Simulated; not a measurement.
**MoS2: second-harmonic generation and kin**

How strongly does MoS2 double the frequency of light?

Method: DFT, PBE, plane-wave PAW, default files, scalar-relativistic, independent-particle optical response without local fields.

## (1) Set-up

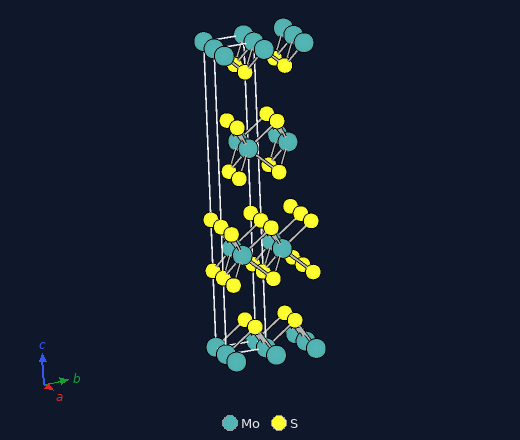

The starting structure, seen slightly off an axis (molybdenum teal, sulfur yellow). 2×2×1 cells are drawn. This picture shows the conventional cell, with its axes. Bonds to atoms that aren't drawn are left out. Some periodic images of atoms are drawn too.

## (2) Ground state and bands

First the ground state: is it a metal or has it a gap?

This step: DFT, PBE, plane-wave PAW, default files, scalar-relativistic, ground state.

Input file input.yaml:

```yaml
crystal:
  lattice:
    - [1.58, 0.9122134253, 6.15]
    - [-1.58, 0.9122134253, 6.15]
    - [0.0, -1.8244268506, 6.15]
  atoms:
    - { symbol: Mo, position: [0.0, 0.0, 0.0] }
    - { symbol: S, position: [0.417, 0.417, 0.417] }
    - { symbol: S, position: [0.25, 0.25, 0.25] }
kpoints:
  mp_grid: { grid: [8, 8, 8] }
  band_path:
    path:
      - [[0.0, 0.0, 0.0], [0.5, 0.0, 0.0], [0.5, 0.18133401, -0.18133401]]
      - [[0.81866599, 0.5, 0.18133401], [0.5, 0.5, 0.5], [0.0, 0.0, 0.0], [0.340667, 0.0, -0.340667]]
      - [[0.659333, 0.340667, 0.0], [0.5, 0.5, 0.0], [0.659333, 0.659333, 0.18133401], [0.5, 0.5, 0.5]]
      - [[0.5, 0.0, 0.0], [0.81866599, 0.340667, 0.340667]]
    npoints: 6
scf:
  occupations: { method: fermi_dirac, width: 0.05 }
  n_extra_bands: 7
hamiltonian:
  xc: pbe
  pseudopotentials: { kind: paw }
output:
  forces: true
  stress: true
  populations: true
  write_bands: true
  write_density: true
  write_potential: true
  elf: true
  volumetric_format: npy
```

Started as:

```sh
$ dft run input.yaml --threads 4 --pin off --max-ram 8192MiB --backend cpu --events-out ev --progress --plain --runs-dir out
```

Numbers of over 12 decimals in the logs are rounded to 6 here.

What it wrote:

```text
[...]
Crystal: 3 atoms, lattice volume = 53.184 Å³
Basis set: ecut = 420 eV, 1011 PW (Γ), FFT grids on a1−a2, a2, −a2+a3, exchange–correlation on 48×90×48 points (8 copies of the dense FFT grid, shifted against one another)
Bands: 20, of which v1, the nominal top of the filled ones, is band 13 counted from 1 (12 counted from 0)
[...]
Space group: R3m (ITA 160), of the structure as read, at distance tolerance 3.8e-5 Å
k-points: 65 of 512 (time reversal used)
[...]
preconditioner: auto → none  [insulator: Δε(μ)=1.031 eV  Ē_g=10.568 eV  σ=0.050 eV  W_gap=1.00  n_scr=16 (ndim 8)  ℏωp=21.6 eV  f_vac=0.016  D(μ)=0.00/eV (n_scr^D=0)  ε∞_Penn≈5.2]
[...]
SCF 1 converged in 8 iterations: F = -6762.752188 eV  dr2 = 5.60e-9
[...]
SCF converged after 8 iterations
Free energy (F): -6762.752188 eV
[...]
Fermi energy:    11.532788 eV
[...]
```

Wall time 4.5 s (4 threads of Intel Xeon Platinum 8488C (Sapphire Rapids), shared host); peak memory 0.49 GiB; 12 s of CPU time.

Read-outs, printed or worked out from the files:

```
free energy                  : -6762.7522 eV
Fermi energy                 : 11.53 eV
gap by band count            : 1.025 eV
electrons                    : 26
symmetry operations          : 6
pressure                     : 5.354 GPa
volume                       : 53.18 Å³
gap on the path              : 0.9296 eV
least direct gap on the path : 1.721 eV
```

There is a gap, 0.93 eV on the path. The cell is left with a pressure of 5.4 GPa and forces up to 0.52 eV/Å, as it stands unrelaxed at this level.

## (3) Spectrum

The spectrum is a sum over vertical transitions between filled and empty bands at the fixed density, so many empty bands are needed.

This step: DFT, PBE, plane-wave PAW, default files, scalar-relativistic, independent-particle optical response without local fields.

input.yaml, the sections that differ from step 2:

```yaml
kpoints:
  mp_grid: { grid: [8, 8, 8] }
scf:
  occupations: { method: fixed }
output:
  optics:
    e_range: [0, 22]
    de: 0.05
    sigma: 0.15
    nscf_kmesh: { grid: [12, 12, 12] }
    bands: { spectra_wanted_up_to: 22 }
# crystal, hamiltonian: as in step 2
```

What it wrote:

```text
basis.fft_grid_basis auto: the FFT boxes are laid along the combinations [[1, 0, -1], [0, 1, -1], [0, 0, 1]] of the cell's own vectors, 3.160, 3.160 and 6.415 Å long. The dense box has 24×24×45 points. Along the cell's own vectors, as sized, it would have 45×45×45, 3.52 times as many. Of the 6 symmetry operations that the crystal satisfies within crystal.symmetry.tolerance (time reversal apart; of a slab, those that  [...]
[...]
Crystal: 3 atoms, lattice volume = 53.184 Å³
Basis set: ecut = 420 eV, 1011 PW (Γ), FFT grids on a1−a3, a2−a3, a3
Bands: 17, of which v1, the nominal top of the filled ones, is band 13 counted from 1 (12 counted from 0)
Symmetry: 6 space group operations
[...]
k-points: 65 of 512 (time reversal used)
[...]
SCF iter   1: F=—  HF=-6762.745796 eV  |F-HF|=—  |Δ(HF+E_count)|=         —  Δρ=5.53e-3  dr2=3.89e-3  ethr=1.77e-3  ⟨swp⟩=4.9  Hψ=5206  notcnv=0  defer=122
[...]
SCF iter  11: F=-6762.752204 eV  HF=-6762.752204 eV  |F-HF|=1.82e-12  |Δ(HF+E_count)|=  3.46e-11  Δρ=5.09e-8  dr2=2.64e-12  ethr=1.00e-12  ⟨swp⟩=4.7  Hψ=3809  notcnv=0
SCF 1 converged in 11 iterations: F = -6762.752204 eV  dr2 = 2.64e-12
[...]
NSCF: frozen V_eff on 189 k-points
[...]
output.optics: what the bands over the 45 summed would add to eps1, eps2 and the energy-loss function is held between a lower and an upper bound (9 Lanczos steps). eps1, eps2 and their loss function (loss_summed_bands) are given on every row as the summed bands alone make them. Along an axis, on a row where the two bounds hold the loss function to about 1 % of the greater of itself and 0.5 % of |1/eps|, its cell (loss_completed) is given, with the completed eps1 and eps2 that it is formed of (a cell that is left empty reads nan in the table and null in the record). The two bounds hold it so along every axis on all 441 rows up to 22.000 eV. [rest of the remark cut]
SCF converged after 11 iterations
Free energy (F): -6762.752204 eV
[...]
Internal energy: -6762.752204 eV  (E = F + TS)
E sigma→0 (E₀):  -6762.752204 eV
Fermi energy:    11.094671 eV
[...]
--- Band table (eV; the first three rows and the last of 65) ---
  k-point 0: bands = [... 9 lower, 8.7431, 8.7431, 9.8204, 9.9177, 13.1093, 13.1093, 13.5304, 13.5304]
  k-point 1: bands = [... 9 lower, 8.0134, 8.3894, 9.8095, 10.0712, 12.8544, 13.0638, 13.2761, 13.5001]
  k-point 2: bands = [... 9 lower, 7.7241, 8.4901, 9.4167, 9.5586, 12.3243, 12.8565, 13.6699, 14.1254]
  k-point 64: bands = [... 9 lower, 7.5934, 8.7704, 8.7704, 11.0947, 13.2047, 13.2047, 13.3971, 13.3971]
```

Wall time 48 s (4 threads); peak memory 1.6 GiB.

The column dr2 measures how far the density is from self-consistency, as an energy; F and HF (Harris–Foulkes) agree once it is small.

Read-outs, printed or worked out from the files:

- electronic dielectric constant ε∞, mean over x, y and z (by symmetry where fewer were run): 13.92
- absorption onset, first axis (α over 10⁴ cm⁻¹, or the direct gap if that lies higher): 1.709 eV
- main peak of Im epsilon, first axis: 2.868 eV
- photocurrent from vertical transitions in a film 500 nm thick on a perfect mirror (two passes), AM1.5G, no front reflection, all carriers collected: 22.21 mA/cm²
- least direct gap on the mesh: 1.709 eV
- bands summed: 45
- spectra valid up to: 30.39 eV
- program's estimate of the k-sum error in Im epsilon: 0.12 %
- electrons in the f-sum: 21.02

The Im ε has structure finer than the step of the table below, so its rows give means over 1 eV, whole bins alone (the curve runs from 0 to 22 eV). Peaks (eV: height): E ∥ x or y 2.9: 33.5, 10.4: 6.13; E ∥ z 5.8: 20.9, 8.6: 9.06.

Table of Im ε by photon energy; means over each step:

```csv
photon energy (eV),E ∥ x or y,E ∥ z
1,0.00935,0
2,8.08,0.680
3,25.3,4.63
4,14.7,5.52
5,12.5,15.8
6,8.12,14.7
7,5.42,5.09
8,3.04,5.90
9,2.55,7.99
10,4.95,7.72
11,4.91,4.15
12,4.10,4.14
13,2.77,2.78
14,2.41,2.23
15,1.79,1.31
16,1.20,1.00
17,0.869,0.663
18,0.580,0.470
19,0.377,0.345
20,0.296,0.301
21,0.234,0.232
```

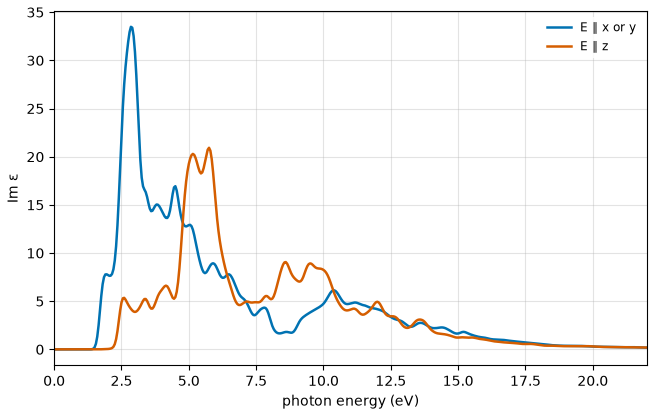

Im ε, plotted against photon energy.

## (4) Second-order susceptibility

The static χ(2) follows from first-order wave functions by the 2n+1 theorem, local fields included.

This step: DFT, PBE, plane-wave PAW, default files, scalar-relativistic, static second-order response by perturbation theory.

input.yaml, the sections that differ from step 3:

```yaml
dielectric:
  raman: true
# crystal, kpoints, scf, hamiltonian: as in step 3
# output: removed
```

What it wrote:

```text
[...]
Crystal: 3 atoms, lattice volume = 53.184 Å³
Basis set: ecut = 420 eV, 1011 PW (Γ), exchange–correlation on 90×90×90 points (8 copies of the dense FFT grid, shifted against one another)
Bands: 17, of which v1, the nominal top of the filled ones, is band 13 counted from 1 (12 counted from 0)
[...]
k-points: 150 of 512 (irreducible under 2 space group operations, time reversal used)
[...]
SCF 1 converged in 10 iterations: F = -6762.752188 eV  dr2 = 1.48e-11
[...]
DFPT response loops at Γ: preconditioner auto → Resta (q_TF=auto, 2.422 Å⁻¹)  ε∞=7.7 (no band partly filled); β = 1.00, the filter's whole step (`scf.mixing.beta` (0.50) is not read by the response loops at its default; to damp them type it under 1.00, their step now; it binds the ground state too); Broyden in place of MSR1
[...]
Bands: 14, of which v1, the nominal top of the filled ones, is band 13 counted from 1 (12 counted from 0)
k-points: 182 of 1728 (time reversal used)
[...]
SCF 1 converged in 7 iterations: F = -6762.746816 eV  dr2 = 3.47e-11
[...]
SCF converged after 10 iterations
Free energy (F): -6762.752188 eV
[...]
Fermi energy:    11.094676 eV
[...]
ε∞ (high-frequency dielectric tensor):
[...]
solved inside a basis spanned on kpoints, on 12×12×12 k-points: ε∞ is read to err by 5.6e-2, Z* by 1.5e-2 e (field_mesh: kpoints solves on kpoints); Z* is corrected for what the basis lacks
[...]
```

It took 5.6 min on 4 threads; peak memory 2 GiB.

Numbers from this step:

```
largest chi(2) component at low energy : 25.13 pm/V
```

Static second-order susceptibility; symmetry ties some of these components together. Chi2, by row:

```csv
component,χ(2) (pm/V),d (pm/V)
xxy,-8.25,-4.12
xxz,-6.8,-3.4
yyy,8.25,4.12
yyz,-6.8,-3.4
zzz,-25.13,-12.57
```

## (5) Summary of results

```
gap on the path                                                                                                                                     : 0.930 eV
least direct gap on the path                                                                                                                        : 1.72 eV
electronic dielectric constant ε∞, mean over x, y and z (by symmetry where fewer were run) (independent particles)                                  : 13.9
absorption onset, first axis (α over 10⁴ cm⁻¹, or the direct gap if that lies higher)                                                               : 1.71 eV
main peak of Im epsilon, first axis                                                                                                                 : 2.87 eV
photocurrent from vertical transitions in a film 500 nm thick on a perfect mirror (two passes), AM1.5G, no front reflection, all carriers collected : 22.2 mA/cm²
largest chi(2) component at low energy (second-order susceptibility)                                                                                : 25.1 pm/V
```

What this shows: The largest component at low energy is 25.1 pm/V. In the base spectrum excitons and phonon-assisted transitions are missing, and so are local fields; PBE gaps are as a rule too small, which pulls the onset down and ε∞ up. In the base run ε includes the program's bounded estimate of what the bands above those summed add.

[Logs are printed without paths, hosts, clocks, repeated set-up lines and the standing remarks that a program may print on its own settings, such as how far it seeks lower states.]

[Hosts, paths, dates, database ids (printed as entryN), source tags and the programs' standing remarks are cut or masked in the printed files.]
